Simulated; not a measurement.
Input file:

```
crystal:
  lattice:
    - [2.193, 1.26612914033, 10.1656666667]
    - [-2.193, 1.26612914033, 10.1656666667]
    - [0.0, -2.53225828067, 10.1656666667]
  atoms:
    - { symbol: Bi, position: [0.4, 0.4, 0.4] }
    - { symbol: Bi, position: [0.6, 0.6, 0.6] }
    - { symbol: Te, position: [0.0, 0.0, 0.0] }
    - { symbol: Te, position: [0.2095, 0.2095, 0.2095] }
    - { symbol: Te, position: [0.7905, 0.7905, 0.7905] }
kpoints:
  mp_grid: { grid: [8, 8, 8] }
scf:
  occupations: { method: fermi_dirac, width: 0.1 }
hamiltonian:
  xc: lda
  pseudopotentials: { kind: paw }
relax:
  f_tol: 0.002
  max_steps: 80
  cell: {}
output:
  forces: true
  stress: true
  write_density: true
  write_potential: true
  elf: true
  volumetric_format: npy
```

Command:

```sh
dft run input.yaml --threads 2 --pin off --max-ram 6144MiB --backend cpu --events-out ev --progress --plain --runs-dir out
```

Below, planes, directions and counts refer to the conventional cell (a = 4.35 Å, b = 4.35 Å, c = 29.85 Å, α = 90.00°, β = 90.00°, γ = 120.00°).

The fields are those of the run's last geometry, not of the input's.

Space group R-3m.

Theory: DFT, LDA, PAW with the program's default frozen-core files, scalar-relativistic; relaxation of cell and atoms.

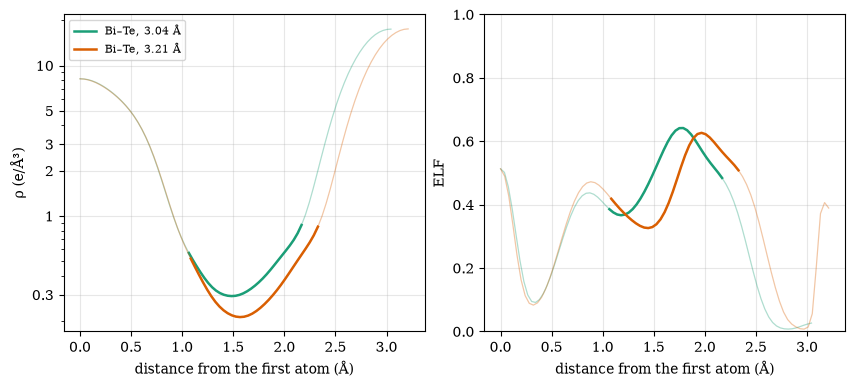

Bi2Te3. Valence pseudo-density and ELF along straight lines between neighbouring atoms. Thin, pale parts lie inside the atomic spheres.

In a PAW calculation such maps are meaningful between the atoms, not at the nuclei.

**What can be read from the curves?**

Bi–Te (3.04 Å): ρ is about 0.3 e/Å³ halfway; the ELF peaks at about 0.65 in the valence shell of Te, 1.3 Å from its nucleus, and drops to about 0.35 between the two atoms.
Bi–Te (3.21 Å): the density is about 0.21 e/Å³ at the midpoint; the ELF peaks at about 0.65 in the valence shell of Te, 1.2 Å from its nucleus, and drops to about 0.35 between the two atoms.

A run of the LDA relaxation behind this (5 atoms in its input) took 45 s of wall time on 2 threads of Intel Xeon 6975P-C (Granite Rapids), with a peak memory of 0.73 GiB. The host was shared, so the time is rough. The program was a development build.
